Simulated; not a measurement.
Al

```cif
data_structure
_symmetry_space_group_name_H-M 'P 1'
_symmetry_Int_Tables_number 1
_cell_length_a 2.7604
_cell_length_b 2.7604
_cell_length_c 4.5105
_cell_angle_alpha 90.000
_cell_angle_beta 90.000
_cell_angle_gamma 120.000
_cell_volume 29.76
loop_
_atom_site_label
_atom_site_type_symbol
_atom_site_fract_x
_atom_site_fract_y
_atom_site_fract_z
_atom_site_occupancy
Al1 Al 0.66667 0.33333 0.75000 1
Al2 Al 0.33333 0.66667 0.25000 1
```

Space group P6₃/mmc; a structure from a database of computed crystals, not necessarily the ambient phase; computed pressure about 6 GPa in this cell; PAW files of the earlier set (soft_1).

The calculation used DFT LDA, scalar-relativistic, plane waves, PAW.

Question: Predict the valence pseudo-density and electron localisation function between the atoms.

Answer: Al–Al (2.76 Å): the density is about 0.23 e/Å³ at the midpoint; the ELF peaks at about 0.65 between the atoms.

Question: Does the calculation give a band gap?

Answer: It is metallic or semimetallic at this level of theory: no gap opens.

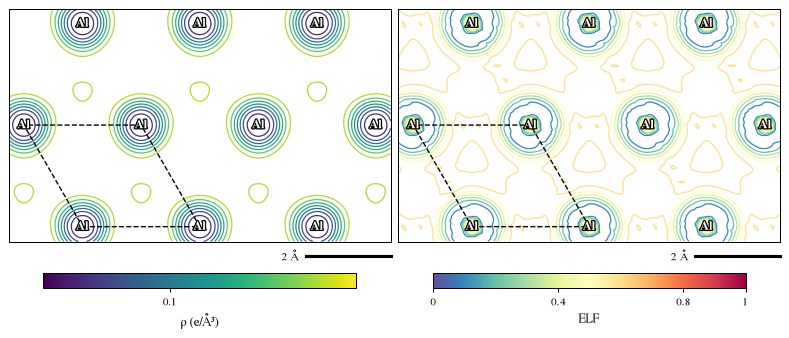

Computed valence pseudo-density and electron localisation function on the (001) plane of the conventional cell, in this order. 

Cost: a run of the LDA single point behind this (2 atoms in its input) took 2.5 s on one thread of Arm Neoverse V2, with a peak memory of 0.3 GiB. Launch command: `dft run input.yaml --threads 1 --pin off --max-ram 2048MiB --backend cpu --events-out ev --progress --plain --runs-dir out`. The host was shared with other jobs. The program was a development build.
